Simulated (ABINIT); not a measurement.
## AgBr (Fm-3m): G0W0 with ABINIT, start to end

Aim: the G0W0 gap of AgBr (Fm-3m) on LDA, step by step.

Method: LDA and many-body steps on it, plane waves, in ABINIT 10.8.3.

The database entry behind the starting cell differs from later determinations by our own check (about 0.6 % short of the room-temperature cell), so it need not match the best structure at ambient conditions.

## 1. The starting structure

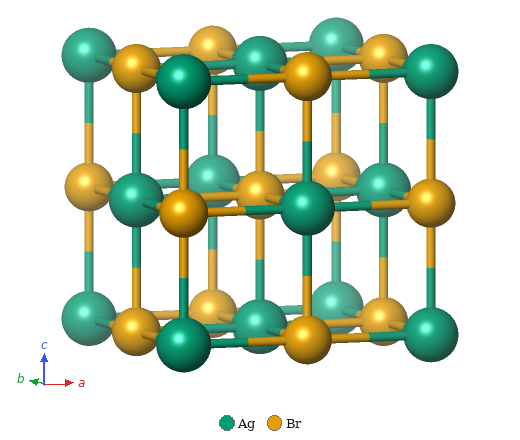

The starting structure, seen slightly off an axis (silver teal, bromine orange). This picture shows the conventional cell, with its axes. Some periodic images of atoms are drawn too.

The cell and positions come from the Crystallography Open Database and are kept as given unless a step says otherwise.

## 2. Ground state

This step: ABINIT 10.8.3; DFT, LDA, plane waves, norm-conserving pseudopotentials.

The ground-state density comes first.

run.abi

```
acell 3*1.0 Angstrom
rprim 
  -0.000000000000 2.870150000000 2.870150000000
  2.870150000000 0.000000000000 2.870150000000
  2.870150000000 2.870150000000 0.000000000000
ntypat 2
znucl 47 35
natom 2
typat 1 2
xred 
  0.000000000000 0.000000000000 0.000000000000
  0.500000000000 0.500000000000 0.500000000000
pp_dirpath "pseudos"
pseudos "Ag.upf, Br.upf"
ecut 39
ngkpt 6 6 6
nshiftk 1
shiftk 0 0 0
kptopt 1
chksymbreak 0
nband 18
occopt 1
tolvrs 1e-10
nstep 60
prtwf 0
optforces 0
optstress 0
indata_prefix "in"
outdata_prefix "out"
tmpdata_prefix "tmp"
```

Started as:

```bash
OMP_NUM_THREADS=1 mpirun -n 4 abinit run.abi > log
```

Numbers of over 12 decimals in the logs are rounded to 6 here.

Output:

```text
.Version 10.8.3 of ABINIT. v10.8.2 released Aug 2026.

 Symmetries : space group Fm -3 m (#225); Bravais cF (face-center cubic)
================================================================================
 Values of the parameters that define the memory need of the present run
     intxc =       0    ionmov =       0      iscf =       7    lmnmax =       6
     lnmax =       6     mgfft =      45  mpssoang =       3    mqgrid =    3001
     natom =       2  nloc_mem =       1    nspden =       1   nspinor =       1
    nsppol =       1      nsym =      48    n1xccc =    2501    ntypat =       2
    occopt =       1   xclevel =       1
-    mband =          18        mffmem =           1         mkmem =           4
       mpw =        3730          nfft =       91125          nkpt =          16
================================================================================
  Rough estimation (10% accuracy) of disk space for files :
================================================================================

--------------------------------------------------------------------------------
------------- Echo of variables that govern the present computation ------------
--------------------------------------------------------------------------------
 -outvars: echo values of preprocessed input variables --------
            acell      1.8897261259E+00  1.8897261259E+00  1.8897261259E+00 Bohr

      chksymbreak           0
             ecut      3.90000000E+01 Hartree
-          fftalg         312

              ixc       -1012
              kpt      0.00000000E+00  0.00000000E+00  0.00000000E+00
                       1.66666667E-01  0.00000000E+00  0.00000000E+00
                       3.33333333E-01  0.00000000E+00  0.00000000E+00
                       5.00000000E-01  0.00000000E+00  0.00000000E+00
                       1.66666667E-01  1.66666667E-01  0.00000000E+00
                       3.33333333E-01  1.66666667E-01  0.00000000E+00
                       5.00000000E-01  1.66666667E-01  0.00000000E+00
                      -3.33333333E-01  1.66666667E-01  0.00000000E+00
                      -1.66666667E-01  1.66666667E-01  0.00000000E+00
   [... 5 further rows ...]
                      -3.33333333E-01  3.33333333E-01  1.66666667E-01
                      -3.33333333E-01  5.00000000E-01  1.66666667E-01
         kptrlatt        6    0    0      0    6    0      0    0    6
          kptrlen      4.60224474E+01
P           mkmem           4
            natom           2
            nband          18
            ngfft          45      45      45
             nkpt          16
            nstep          60
             nsym          48
           ntypat           2
              occ      2.000000  2.000000  2.000000  2.000000  2.000000  2.000000
                       2.000000  2.000000  2.000000  2.000000  2.000000  2.000000
                       2.000000  0.000000  0.000000  0.000000  0.000000  0.000000
        optforces           0
        optstress           0
            prtwf           0
            rprim     -0.0000000000E+00  2.8701500000E+00  2.8701500000E+00
[...]
spgroup         225

           tolvrs      1.00000000E-10

             xred      0.0000000000E+00  0.0000000000E+00  0.0000000000E+00
[...]
znucl       47.00000   35.00000

================================================================================

 chkinp: Checking input parameters for consistency.

================================================================================
== DATASET  1 ==================================================================
-   mpi_nproc: 4, omp_nthreads: 1 (-1 if OMP is not activated)

--- !DatasetInfo
iteration_state: {dtset: 1, }
dimensions: {natom: 2, nkpt: 16, mband: 18, nsppol: 1, nspinor: 1, nspden: 1, mpw: 3730, }
cutoff_energies: {ecut:  39.0, pawecutdg:  -1.0, }
electrons: {nelect:   2.60000000E+01, charge:   0.00000000E+00, occopt:   1.00000000E+00, tsmear:   1.00000000E-02, }

 Real(R)+Recip(G) space primitive vectors, cartesian coordinates (Bohr,Bohr^-1):
 R(1)=  0.0000000  5.4237974  5.4237974  G(1)= -0.0921863  0.0921863  0.0921863
 R(2)=  5.4237974  0.0000000  5.4237974  G(2)=  0.0921863 -0.0921863  0.0921863
 R(3)=  5.4237974  5.4237974  0.0000000  G(3)=  0.0921863  0.0921863 -0.0921863
 Unit cell volume ucvol=  3.1910998E+02 bohr^3
 Angles (23,13,12)=  6.00000000E+01  6.00000000E+01  6.00000000E+01 degrees

 getcut: wavevector=  0.0000  0.0000  0.0000  ngfft=  45  45  45
         ecut(hartree)=     39.000   => boxcut(ratio)=   2.04050

--- Pseudopotential description ------------------------------------------------
- Ag Generated using ONCVPSP code by D. R. Hamann
- 47.00000  19.00000  180309                  znucl, zion, pspdat
12 -1012 2 -1 1484                            pspcod,pspxc,lmax,lloc,mmax
     nproj     2     2     2
  pspatm : epsatm=   27.75151743
         --- l  ekb(1:nproj) -->
[...]
pspatm: atomic psp has been read  and splines computed

- Br Generated using ONCVPSP code by D. R. Hamann
- 35.00000   7.00000  180309                  znucl, zion, pspdat
12 -1012 2 -1 1084                            pspcod,pspxc,lmax,lloc,mmax
     nproj     2     2     2
  pspatm : epsatm=   10.24179696
         --- l  ekb(1:nproj) -->
[...]
2    2.423121    0.400160
 pspatm: atomic psp has been read  and splines computed

   9.87826174E+02                                ecore*ucvol(ha*bohr**3)
--------------------------------------------------------------------------------

_setup2: Arith. and geom. avg. npw (full set) are    3711.736    3711.728

================================================================================

--- !BeginCycle
iteration_state: {dtset: 1, }
solver: {iscf: 7, nstep: 60, nline: 4, wfoptalg: 0, }
tolerances: {tolvrs: 1.00E-10, }

     iter   Etot(hartree)      deltaE(h)  residm     vres2
 ETOT  1  -170.53827831890    -1.705E+02 1.430E-01 8.242E+01
 ETOT  2  -170.78114844463    -2.429E-01 1.397E-02 2.837E+01
 ETOT  3  -170.78451958716    -3.371E-03 4.877E-04 7.656E-01
 ETOT  4  -170.78472347623    -2.039E-04 8.116E-04 1.855E-02
 ETOT  5  -170.78472489615    -1.420E-06 1.471E-03 1.037E-03
 ETOT  6  -170.78472497132    -7.517E-08 6.141E-05 4.692E-05
 ETOT  7  -170.78472497483    -3.510E-09 8.132E-05 7.233E-07
 ETOT  8  -170.78472497489    -5.420E-11 4.587E-05 6.351E-09
 ETOT  9  -170.78472497490    -1.455E-11 5.918E-05 1.002E-10
 ETOT 10  -170.78472497490     1.762E-12 3.568E-05 1.302E-13

 At SCF step   10       vres2   =  1.30E-13 < tolvrs=  1.00E-10 =>converged.

--- !ResultsGS
iteration_state: {dtset: 1, }
comment   : Summary of ground state results
lattice_vectors:
- [ -0.0000000,   5.4237974,   5.4237974, ]
- [  5.4237974,   0.0000000,   5.4237974, ]
- [  5.4237974,   5.4237974,   0.0000000, ]
lattice_lengths: [   7.67041,    7.67041,    7.67041, ]
lattice_angles: [ 60.000,  60.000,  60.000, ] # degrees, (23, 13, 12)
lattice_volume:   3.1910998E+02
convergence: {deltae:  1.762E-12, res2:  1.302E-13, residm:  3.568E-05, diffor:  0.000E+00, }
etotal    :  -1.70784725E+02
entropy   :   0.00000000E+00
fermie    :   1.71975809E-01
cartesian_stress_tensor: null
pressure_GPa: null
xred      :
- [  0.0000E+00,   0.0000E+00,   0.0000E+00, Ag]
- [  5.0000E-01,   5.0000E-01,   5.0000E-01, Br]
cartesian_forces: null
force_length_stats: {min: null, max: null, mean: null, }

 Integrated electronic density in atomic spheres:
 ------------------------------------------------
 Atom  Sphere_radius  Integrated_density
    1        2.00000         16.36935508
    2        2.00000          4.19445632
================================================================================

 ----iterations are completed or convergence reached----

 Mean square residual over all n,k,spin=   12.398E-08; max=  35.683E-06
 reduced coordinates (array xred) for    2 atoms
       0.000000000000      0.000000000000      0.000000000000
       0.500000000000      0.500000000000      0.500000000000
 rms dE/dt=  0.0000E+00; max dE/dt=  0.0000E+00; dE/dt below (all hartree)
    1       0.000000000000      0.000000000000      0.000000000000
    2       0.000000000000      0.000000000000      0.000000000000

 cartesian coordinates (angstrom) at end:
    1      0.000000     0.000000     0.000000
    2      2.870150     2.870150     2.870150
 length scales=  1.889726125908  1.889726125908  1.889726125908 bohr
              =  1.000000000000  1.000000000000  1.000000000000 angstroms
 prteigrs : about to open file out_EIG
 Fermi (or HOMO) energy (hartree) =   0.17198   Average Vxc (hartree)=  -0.38957
 Eigenvalues (hartree) for nkpt=  16  k points:
 kpt#   1, nband= 18, wtk=  0.00463, kpt=  0.0000  0.0000  0.0000 (reduced coord)
  -3.13572   -1.79769   -1.79769   -1.79769   -0.38450    0.06702    0.06702    0.06705
   0.06705    0.06705    0.10100    0.10100    0.10100    0.18573    0.53415    0.53415
   0.53415    0.57336
 prteigrs : prtvol=0 or 1, do not print more k-points.

--- !EnergyTerms
iteration_state     : {dtset: 1, }
comment             : Components of total free energy in Hartree
kinetic             :  5.75385411513840E+01
hartree             :  5.20312349845833E+01
xc                  : -2.81951116999544E+01
Ewald energy        : -1.00006610757867E+02
psp_core            :  3.09556657253842E+00
local_psp           : -1.55132432206060E+02
non_local_psp       : -1.15913019523193E-01
total_energy        : -1.70784724974900E+02
total_energy_eV     : -4.64728911620563E+03
band_energy         : -1.66779085142714E+01

== END DATASET(S) ==============================================================
================================================================================

 -outvars: echo values of variables after computation  --------
           etotal     -1.7078472497E+02
            nband          18
             nkpt          16
          spgroup         225
 [... the other variables as echoed above ...]

 Calculation completed.
```

Run time: 10 s. Hardware: 4 MPI ranks of Intel Xeon Platinum 8488C (Sapphire Rapids), shared host; peak memory 0.36 GiB; 40 s of CPU time.

This step gave:

| Property | Result |
| --- | --- |
| total energy | -4647.2891 eV |
| gap | 0.3742 eV |
| k of the valence top | 0.5, 0, 0 |
| k of the conduction bottom | 0, 0, 0 |
| least direct gap | 2.306 eV |

The gap is indirect, with the least direct gap 1.93 eV higher.

## 3. Bands along the symmetry lines

The cheap functional maps the bands first; the places of the edges decide which points the dearer methods must see.

run.abi

```
acell 3*1.0 Angstrom
rprim 
  -0.000000000000 2.870150000000 2.870150000000
  2.870150000000 0.000000000000 2.870150000000
  2.870150000000 2.870150000000 0.000000000000
ntypat 2
znucl 47 35
natom 2
typat 1 2
xred 
  0.000000000000 0.000000000000 0.000000000000
  0.500000000000 0.500000000000 0.500000000000
pp_dirpath "pseudos"
pseudos "Ag.upf, Br.upf"
ecut 39
iscf -2
irdden 1
kptopt 0
nkpt 50
kpt 
  0.00000000 0.00000000 0.00000000
  0.06250000 0.00000000 0.06250000
  0.12500000 0.00000000 0.12500000
  0.18750000 0.00000000 0.18750000
  0.25000000 0.00000000 0.25000000
  0.31250000 0.00000000 0.31250000
  0.37500000 0.00000000 0.37500000
  0.43750000 0.00000000 0.43750000
  0.50000000 0.00000000 0.50000000
  0.51562500 0.03125000 0.51562500
  0.53125000 0.06250000 0.53125000
  0.54687500 0.09375000 0.54687500
  0.56250000 0.12500000 0.56250000
  0.57812500 0.15625000 0.57812500
  0.59375000 0.18750000 0.59375000
  0.60937500 0.21875000 0.60937500
  0.62500000 0.25000000 0.62500000
  0.37500000 0.37500000 0.75000000
  0.32812500 0.32812500 0.65625000
  0.28125000 0.28125000 0.56250000
  0.23437500 0.23437500 0.46875000
  0.18750000 0.18750000 0.37500000
  0.14062500 0.14062500 0.28125000
  0.09375000 0.09375000 0.18750000
  0.04687500 0.04687500 0.09375000
  0.00000000 0.00000000 0.00000000
  0.06250000 0.06250000 0.06250000
  0.12500000 0.12500000 0.12500000
  0.18750000 0.18750000 0.18750000
  0.25000000 0.25000000 0.25000000
  0.31250000 0.31250000 0.31250000
  0.37500000 0.37500000 0.37500000
  0.43750000 0.43750000 0.43750000
  0.50000000 0.50000000 0.50000000
  0.50000000 0.46875000 0.53125000
  0.50000000 0.43750000 0.56250000
  0.50000000 0.40625000 0.59375000
  0.50000000 0.37500000 0.62500000
  0.50000000 0.34375000 0.65625000
  0.50000000 0.31250000 0.68750000
  0.50000000 0.28125000 0.71875000
  0.50000000 0.25000000 0.75000000
  0.50000000 0.21875000 0.71875000
  0.50000000 0.18750000 0.68750000
  0.50000000 0.15625000 0.65625000
  0.50000000 0.12500000 0.62500000
  0.50000000 0.09375000 0.59375000
  0.50000000 0.06250000 0.56250000
  0.50000000 0.03125000 0.53125000
  0.50000000 0.00000000 0.50000000
istwfk *1
nband 20
nbdbuf 2
tolwfr 1e-08
nstep 40
prtwf 0
prtvol 0
indata_prefix "in"
outdata_prefix "out"
tmpdata_prefix "tmp"
```

Output:

```text
.Version 10.8.3 of ABINIT. v10.8.2 released Aug 2026.

 Symmetries : space group Fm -3 m (#225); Bravais cF (face-center cubic)
[... echo of the input left out ...]
== DATASET  1 ==================================================================
-   mpi_nproc: 4, omp_nthreads: 1 (-1 if OMP is not activated)

--- !DatasetInfo
iteration_state: {dtset: 1, }
dimensions: {natom: 2, nkpt: 50, mband: 20, nsppol: 1, nspinor: 1, nspden: 1, mpw: 3729, }
cutoff_energies: {ecut:  39.0, pawecutdg:  -1.0, }
electrons: {nelect:   2.60000000E+01, charge:   0.00000000E+00, occopt:   1.00000000E+00, tsmear:   1.00000000E-02, }

 Real(R)+Recip(G) space primitive vectors, cartesian coordinates (Bohr,Bohr^-1):
 R(1)=  0.0000000  5.4237974  5.4237974  G(1)= -0.0921863  0.0921863  0.0921863
 R(2)=  5.4237974  0.0000000  5.4237974  G(2)=  0.0921863 -0.0921863  0.0921863
 R(3)=  5.4237974  5.4237974  0.0000000  G(3)=  0.0921863  0.0921863 -0.0921863
 Unit cell volume ucvol=  3.1910998E+02 bohr^3
 Angles (23,13,12)=  6.00000000E+01  6.00000000E+01  6.00000000E+01 degrees

 getcut: wavevector=  0.0000  0.0000  0.0000  ngfft=  45  45  45
         ecut(hartree)=     39.000   => boxcut(ratio)=   2.04050

--- Pseudopotential description ------------------------------------------------
- Ag Generated using ONCVPSP code by D. R. Hamann
- 47.00000  19.00000  180309                  znucl, zion, pspdat
12 -1012 2 -1 1484                            pspcod,pspxc,lmax,lloc,mmax
     nproj     2     2     2
  pspatm : epsatm=   27.75151743
         --- l  ekb(1:nproj) -->
             0    9.563916   -0.377404
             1    3.385278   -0.142579
             2   -1.707172   -0.417657
 pspatm: atomic psp has been read  and splines computed

- Br Generated using ONCVPSP code by D. R. Hamann
- 35.00000   7.00000  180309                  znucl, zion, pspdat
12 -1012 2 -1 1084                            pspcod,pspxc,lmax,lloc,mmax
     nproj     2     2     2
  pspatm : epsatm=   10.24179696
         --- l  ekb(1:nproj) -->
[...]
pspatm: atomic psp has been read  and splines computed

--------------------------------------------------------------------------------

================================================================================
 prteigrs : about to open file out_EIG
 Non-SCF case, kpt    1 (  0.00000  0.00000  0.00000), residuals and eigenvalues=
  8.80E-09  6.97E-10  2.48E-09  3.08E-09  4.10E-09  2.97E-09  9.29E-09  6.08E-09
  5.09E-09  9.47E-09  1.28E-09  1.82E-09  7.78E-09  3.34E-09  2.45E-09  3.99E-09
  9.08E-09  4.96E-09  6.77E-09  6.92E-09
 -3.1357E+00 -1.7977E+00 -1.7977E+00 -1.7977E+00 -3.8450E-01  6.7019E-02
  6.7019E-02  6.7048E-02  6.7048E-02  6.7048E-02  1.0100E-01  1.0100E-01
  1.0100E-01  1.8573E-01  5.3415E-01  5.3415E-01  5.3415E-01  5.7336E-01
  5.9554E-01  5.9554E-01
 Non-SCF case, kpt    2 (  0.06250  0.00000  0.06250), residuals and eigenvalues=
[...]
5.9636E-01  6.0959E-01
 Non-SCF case, kpt    3 (  0.12500  0.00000  0.12500), residuals and eigenvalues=
[...]
2.50E-09  8.93E-09  6.09E-05  3.50E-04
[...]
6.3803E-01  6.4110E-01
[...]
Non-SCF case, kpt   49 (  0.50000  0.03125  0.53125), residuals and eigenvalues=
[...]
7.1844E-01  7.2211E-01
 Non-SCF case, kpt   50 (  0.50000  0.00000  0.50000), residuals and eigenvalues=
[...]
5.6557E-02  6.6951E-02  6.6951E-02  7.3077E-02  8.2605E-02  8.2605E-02
  8.5927E-02  2.2132E-01  4.2691E-01  4.9670E-01  5.6871E-01  5.6871E-01
  7.2205E-01  7.2284E-01

--- !ResultsGS
iteration_state: {dtset: 1, }
comment   : Summary of ground state results
lattice_vectors:
- [ -0.0000000,   5.4237974,   5.4237974, ]
- [  5.4237974,   0.0000000,   5.4237974, ]
- [  5.4237974,   5.4237974,   0.0000000, ]
lattice_lengths: [   7.67041,    7.67041,    7.67041, ]
lattice_angles: [ 60.000,  60.000,  60.000, ] # degrees, (23, 13, 12)
lattice_volume:   3.1910998E+02
convergence: {deltae:  0.000E+00, res2:  0.000E+00, residm:  9.919E-09, diffor:  0.000E+00, }
etotal    :  -1.70784725E+02
entropy   :   0.00000000E+00
fermie    :   1.71975809E-01
cartesian_stress_tensor: null
pressure_GPa: null
xred      :
- [  0.0000E+00,   0.0000E+00,   0.0000E+00, Ag]
- [  5.0000E-01,   5.0000E-01,   5.0000E-01, Br]
cartesian_forces: null
force_length_stats: {min: null, max: null, mean: null, }

 Integrated electronic density in atomic spheres:
 ------------------------------------------------
 Atom  Sphere_radius  Integrated_density
[...]
================================================================================

 ----iterations are completed or convergence reached----

 Mean square residual over all n,k,spin=   46.574E-10; max=  99.187E-10
 reduced coordinates (array xred) for    2 atoms
       0.000000000000      0.000000000000      0.000000000000
       0.500000000000      0.500000000000      0.500000000000

 cartesian coordinates (angstrom) at end:
[...]
length scales=  1.889726125908  1.889726125908  1.889726125908 bohr
              =  1.000000000000  1.000000000000  1.000000000000 angstroms
 prteigrs : about to open file out_EIG
 Eigenvalues (hartree) for nkpt=  50  k points:
 kpt#   1, nband= 20, wtk=  1.00000, kpt=  0.0000  0.0000  0.0000 (reduced coord)
[...]
kpt#   2, nband= 20, wtk=  1.00000, kpt=  0.0625  0.0000  0.0625 (reduced coord)
[...]
kpt#   3, nband= 20, wtk=  1.00000, kpt=  0.1250  0.0000  0.1250 (reduced coord)
[...]
kpt#  49, nband= 20, wtk=  1.00000, kpt=  0.5000  0.0313  0.5313 (reduced coord)
[...]
0.56257    0.57017    0.71844    0.72211
 kpt#  50, nband= 20, wtk=  1.00000, kpt=  0.5000  0.0000  0.5000 (reduced coord)
  -3.13571   -1.79775   -1.79772   -1.79772   -0.36673    0.01256    0.05656    0.06695
   0.06695    0.07308    0.08261    0.08261    0.08593    0.22132    0.42691    0.49670
   0.56871    0.56871    0.72205    0.72284

== END DATASET(S) ==============================================================
================================================================================

 -outvars: echo values of variables after computation  --------
            nband          20
             nkpt          50
          spgroup         225
 [... the other variables as echoed above ...]

 Calculation completed.
```

Run time: 16 s. Hardware: 4 MPI ranks; peak memory 0.35 GiB.

Numbers from this step:

```yaml
gap: 0.3742 eV
k_of_the_valence_top: 0.5, 0.5, 0.5
k_of_the_conduction_bottom: 0, 0, 0
least_direct_gap: 2.306 eV
```

The gap is 0.374 eV, as in the run before at this level.

The electronic bands at the labelled points (eV, zero at the top of the highest filled band):

```
    point  band 10  band 11  band 12  band 13  band 14  band 15  band 16  band 17
        Γ    -2.86    -1.93    -1.93    -1.93     0.37     9.86     9.86     9.86
        X    -2.69    -2.43    -2.43    -2.34     1.34     6.94     8.84    10.80
        U    -2.48    -2.26    -2.08    -1.23     2.74     6.67     8.05     8.99
jump to K    -2.48    -2.26    -2.08    -1.23     2.74     6.67     8.05     8.99
        Γ    -2.86    -1.93    -1.93    -1.93     0.37     9.86     9.86     9.86
        L    -2.54    -2.20     0.00     0.00     3.50     6.37     6.59     6.59
        W    -2.43    -2.33    -2.33    -1.60     3.60     6.92     7.51     7.51
        X    -2.69    -2.43    -2.43    -2.34     1.34     6.94     8.84    10.80
```

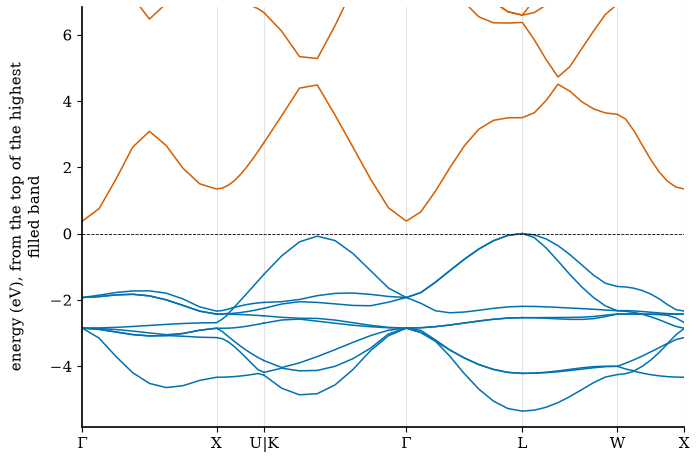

Electronic bands along the path; lines of filled and empty bands in two colours.

(Part 1 of 2 ends here.)

[Paths, hosts, dates, memory and timing lines, banners, echoed tables and standing remarks are left out of the program output.]

[Logs are printed without paths, hosts, clocks, repeated set-up lines and the standing remarks that a program may print on its own settings, such as how far it seeks lower states.]

[Runs of the session that timed out or met a known fault of the program may be left out.]

[Hosts, paths, dates, database ids (printed as entryN), source tags and the programs' standing remarks are cut or masked in the printed files.]

[G0W0 gaps are taken among the corrected bands and points alone; a level outside them can change the order at an edge.]

[Where the unnamed code stands beside ABINIT at settings called matched, ABINIT's density can come from a denser mesh and the files from another edition; pairs whose starting gaps differed by over 0.03 eV were left out, so agreement reads better than it is.]
